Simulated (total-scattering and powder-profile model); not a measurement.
# Reading crystallite size from peak widths: TiO

TiO (space group P6̄m2, No. 187); a = 3.031 Å and c = 3.238 Å. The lines were simulated for Cu Kα₁ and Kα₂ radiation with everything equal but the crystallites: large ones, ones of 20 nm and 5 nm, and ones with a microstrain of 0.2 %. The left panel shows the shape that the simulation gives one line, without its neighbours; the right one shows the widths of all lines. All widths are those of the Kα₁ line alone; the Kα₂ line beside it widens the peak that is measured.

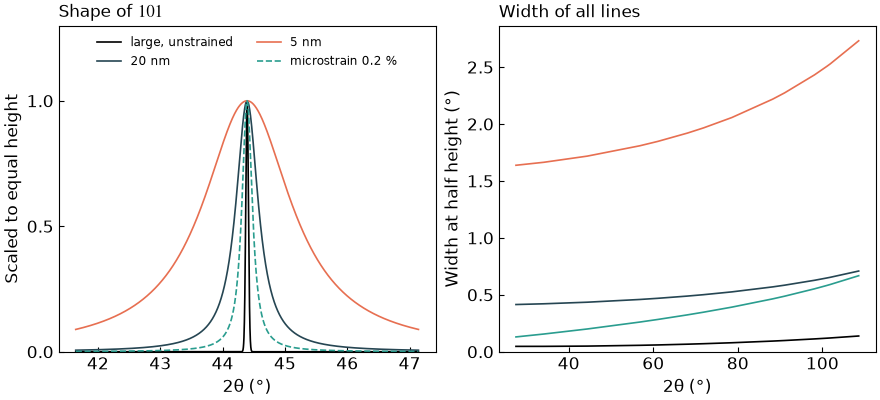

(101) at 44.4° is 0.050° wide for large, unstrained crystallites, which is the instrument's share, and 1.718° for crystallites of 5 nm. Scherrer's formula D = 0.9λ/(β cos θ), with the difference of 1.668° as β, gives 5.1 nm, close to the 5 nm put in. Microstrain, a spread of the lattice constants, broadens lines by 4ε tan θ and so acts most at high angles (0.130° to 0.668° wide over this range at 0.2 %), while the size broadens them by 1/cos θ, nearly evenly at low angles. That difference tells the two apart.
